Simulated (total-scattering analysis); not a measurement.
# Ripples in G(r) from a short Q range: liquid NaF

The sample is liquid NaF at 1400 K, 600 atoms in a periodic box. The method: classical molecular dynamics, Lennard-Jones and Coulomb ion parameters for SPC/E (Joung and Cheatham, J. Phys. Chem. B 112, 9020 (2008)), full charges. The density is 1.66 g/cm³. All curves are averages over 8.4 ps. How it was made: 600 atoms placed at random at 1.94 g/cm³, melted at 1800 K for 8 ps, cooled at 100 K/ps. Whether it lies above its melting point isn't tested.

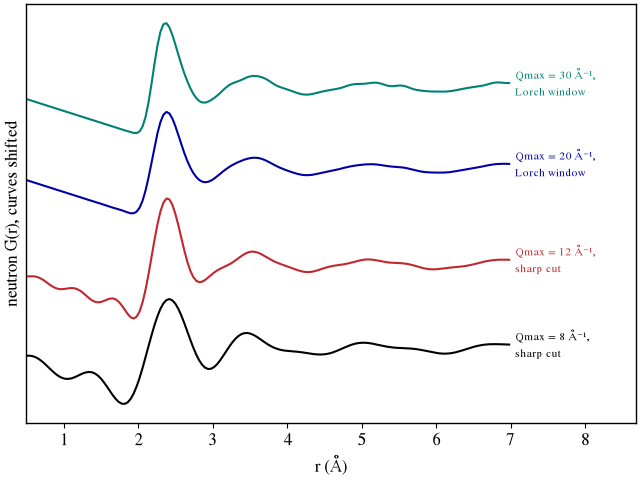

G(r) is the sine transform of Q(S(Q) − 1), and S(Q) is only known up to some Qmax. With a sharp cut and a larger Qmax narrow peaks get sharper: the one at 2.38 Å rises from 1.2 Å⁻² at 8 Å⁻¹ to 1.7 Å⁻² at 12 Å⁻¹.

Unless a measurement is named, the values are calculated.

Run time: 22 s on 1 thread of Arm Neoverse V2, shared host (LAMMPS, dynamics of 14118 steps in all, NaF, 600 atoms).
